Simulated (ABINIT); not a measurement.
A series of runs on TiO2 (Rutile).

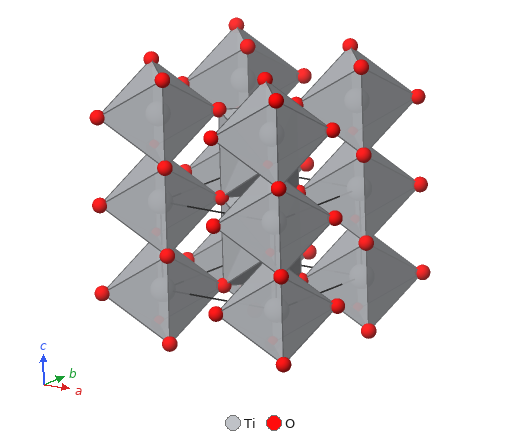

The structure (titanium light grey, oxygen red). 1×1×2 cells are drawn. Some periodic images of atoms are drawn too.

It takes space group P4_2/mnm (No. 136, tetragonal). Conventional cell: a = 4.592 Å, b = 4.592 Å, c = 2.957 Å, α = 90.00°, β = 90.00°, γ = 90.00°. Ti has 6 O at 1.95 to 1.98 Å nearest. Nearest to O lie 3 Ti at 1.95 to 1.98 Å. Farther neighbours and most contacts between anions are not listed.

```
Ti O
1.0
     4.59220    0.00000    0.00000
     0.00000    4.59220    0.00000
     0.00000    0.00000    2.95740
Ti O
2 4
Direct
  0.00000 0.00000 0.00000
  0.50000 0.50000 0.50000
  0.30496 0.30496 0.00000
  0.19504 0.80496 0.50000
  0.69504 0.69504 0.00000
  0.80496 0.19504 0.50000
```

The cell and positions come from the Crystallography Open Database and are kept as given unless a step says otherwise.

One G0W0 run on LDA (2×2×4 mesh, 157 bands, screening to 130.6 eV, Godby-Needs plasmon pole) corrected all points of the mesh. The rows give the highest filled level at some of them and its correction, each set counted from its own valence top. Program: ABINIT 10.8.3.

```
              k point  LDA level (eV)  correction (eV)
(0.000, 0.000, 0.500)          -1.442           -0.171
(0.500, 0.500, 0.000)          -1.078           -0.109
(0.500, 0.000, 0.500)          -1.049           -0.128
(0.500, 0.000, 0.250)         -0.8626           -0.070
(0.500, 0.500, 0.500)         -0.6816           -0.087
(0.000, 0.000, 0.250)         -0.4781           -0.064
                    Γ               0            0.000
```

**Question.** Fit the values against the LDA level by a straight line and predict the withheld point, (0.500, 0.000, 0.000) (LDA level = -0.7531). How good is the prediction?

Least squares: the means are x = -0.7988 and y = -0.090 eV; Σ(x − x̄)(y − ȳ) = 0.1462 and Σ(x − x̄)² = 1.313, so the slope is 0.1114.

correction: -0.001 +0.1114 x eV, with an r.m.s. residual of 0.013 eV. It predicts -0.085 eV; the run gave -0.096 eV, a miss of −0.011 eV, 6 % of the range of the series. The prediction is good.

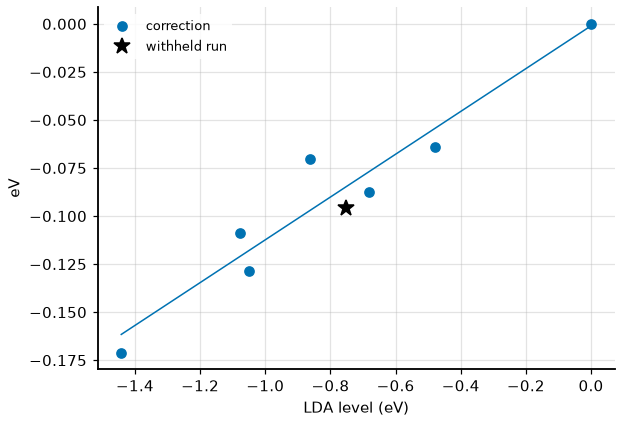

The fit and the withheld run.

A rigid shift has slope zero. Here the highest filled band is stretched by 11.1 %, and over these points the correction spans 0.17 eV.

Limits: not at the basis limit; coarse k mesh.

Measured cost of this study's runs, whether or not they are used above (ABINIT, LDA, TiO2, 6 atoms, cutoff 38 Ha), all on 4 MPI ranks of Arm Neoverse V2, shared host:

| run | k-mesh | bands | screening cutoff | frequencies | wall time |
| --- | --- | --- | --- | --- | --- |
| SCF | 4×4×8 | – | – | – | 50 s |
| states at fixed density | 2×2×4 | 165 | – | – | 2.7 min |
| screening | 2×2×4 | 157 | 4.8 Ha | plasmon pole | 53 s |
| G0W0 self-energy | 2×2×4 | 157 | 4.8 Ha | plasmon pole | 2.2 min |

Each time is that of one step. Some steps read the files of earlier runs, which need not all be listed here.

[Paths, hosts, dates, memory and timing lines, banners, echoed tables and standing remarks are left out of the program output.]

[Logs are printed without paths, hosts, clocks, repeated set-up lines and the standing remarks that a program may print on its own settings, such as how far it seeks lower states.]

[Runs of the session that timed out or met a known fault of the program may be left out.]

[Hosts, paths, dates, database ids (printed as entryN), source tags and the programs' standing remarks are cut or masked in the printed files.]

[G0W0 gaps are taken among the corrected bands and points alone; a level outside them can change the order at an edge.]

[Where the unnamed code stands beside ABINIT at settings called matched, ABINIT's density can come from a denser mesh and the files from another edition; pairs whose starting gaps differed by over 0.03 eV were left out, so agreement reads better than it is.]
